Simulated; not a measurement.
# Phonon dispersion of RbBr

RbBr (space group Fm3̄m, No. 225), a = 7.014 Å. The phonons were computed with PBE in Quantum ESPRESSO and phonopy by finite displacements in a 2 × 2 × 2 supercell (a plane-wave cutoff of 544 eV and 4 × 4 × 4 k-points for the unit cell), at the computed lattice constants. The density of states beside it is slightly smoothed.

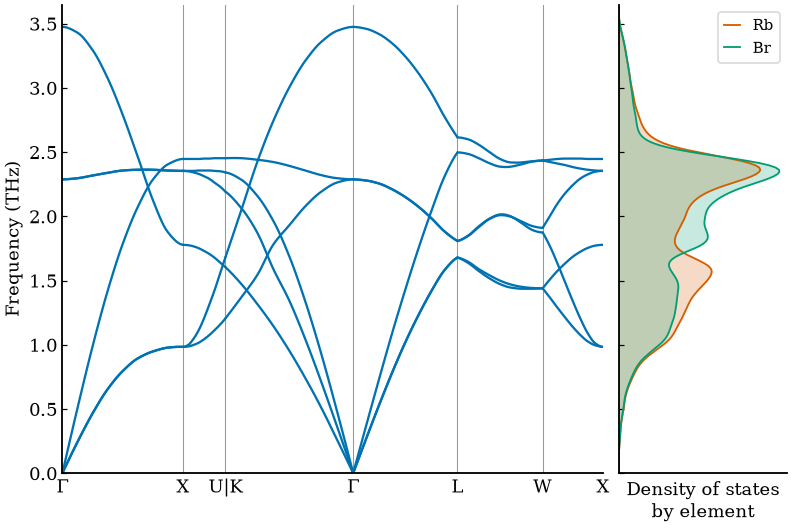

The highest frequency on these lines is 3.47 THz, at Γ. Half of the modes lie below 1.98 THz, and the density of states is highest near 2.37 THz. Along Γ–X, for example, the two lowest branches coincide: they are the transverse acoustic pair, which reaches 0.98 THz at X. With these modes the heat capacity at 300 K is 99 % of the Dulong–Petit value. Close to Γ the long-range electric field of the longitudinal optical vibrations matters: towards X the highest mode starts at 3.47 THz, while without that field no zone-centre mode would lie above 2.29 THz.

```
point                   frequencies (THz)
    Γ          0.00 (3×), 2.29 (2×), 3.47
    X    0.98 (2×), 1.78, 2.35 (2×), 2.45
 U, K  1.21, 1.60, 1.68, 2.19, 2.34, 2.45
    L    1.68 (2×), 1.81 (2×), 2.50, 2.61
    W    1.44 (2×), 1.87, 1.91, 2.43 (2×)
```

Measured cost of this study's runs, whether or not they are used above (PBE, RbBr, cutoff 40 Ry), on shared hosts:

| program | run | atoms | k-mesh | supercell | hardware | runs | wall time |
| --- | --- | --- | --- | --- | --- | --- | --- |
| Quantum ESPRESSO's pw.x | SCF | 2 | 4×4×4 | – | 4 MPI ranks of Arm Neoverse N1 | 1 | 4.8 s |
| Quantum ESPRESSO's pw.x | cell relaxation | 2 | 6×6×6 | – | 4 MPI ranks of Arm Neoverse N1 | 1 | 50 s |
| Quantum ESPRESSO's pw.x | SCF | 2 | 8×8×8 | – | 4 MPI ranks of Arm Neoverse N1 | 1 | 10 s |
| Quantum ESPRESSO's ph.x | phonons by linear response | 2 | 8×8×8 | – | 4 MPI ranks of Arm Neoverse N1 | 1 | 3.2 min |
| Quantum ESPRESSO's pw.x | SCF | 16 in the unit cell | 2×2×2 | 2×2×2 | 2 MPI ranks of Arm Neoverse N1 | 2 | 4.8 to 5.2 min each |

Each time is that of one step. Some steps read the files of earlier runs, which need not all be listed here.

[This study's Quantum ESPRESSO runs used version 7.5.]
